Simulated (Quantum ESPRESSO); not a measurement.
# Valence band of RbBr at several photon energies

RbBr, cubic, space group Fm3̄m (No. 225); a = 6.854 Å. Computed with PBEsol in Quantum ESPRESSO (a plane-wave cutoff of 544 eV and 8 × 8 × 8 k-points). Each shell's density of states is weighted with its atomic cross section and its angular factor (linearly polarised light, analyser at 30°) and broadened (Gaussian of 0.3 eV, Lorentzian of 0.2 eV).

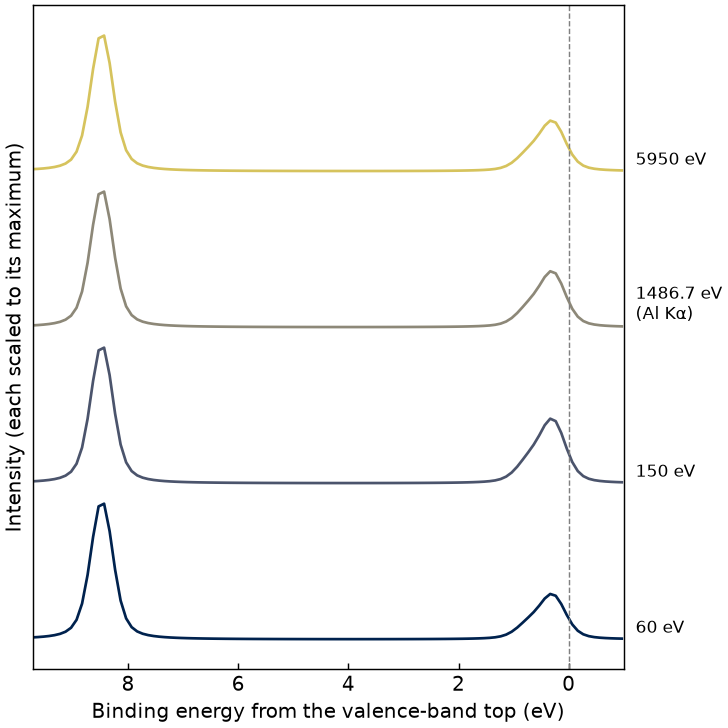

Shares of the plotted intensity:

| photon energy | Rb 4p (%) | Br 4p (%) |
| --- | --- | --- |
| 60 eV | 68 | 30 |
| 150 eV | 60 | 38 |
| 1486.7 eV (Al Kα) | 64 | 35 |
| 5950 eV | 65 | 33 |

The strongest peak in the plot stays near 8.4 eV at every photon energy. Other strong lines lie outside the plot: Br 4s at 12.2 eV (with 150 and 5950 eV photons) and Rb 4s at 24.3 eV (with 60, 150 and 5950 eV photons).

Kohn–Sham levels stand in for ionisation energies here, which is an approximation.

Measured cost of this study's runs, whether or not they are used above (PBEsol, RbBr, 2 atoms, k-mesh 8×8×8, cutoff 544.2 eV), all on 4 MPI ranks of AMD EPYC 9B45 (Zen 5), shared host:

| program | run | wall time |
| --- | --- | --- |
| Quantum ESPRESSO's pw.x | SCF | 4.3 s |
| Quantum ESPRESSO's projwfc.x | projections | 1.1 s |

Each time is that of one step. Some steps read the files of earlier runs, which need not all be listed here.

[This study's Quantum ESPRESSO runs used version 7.5.]
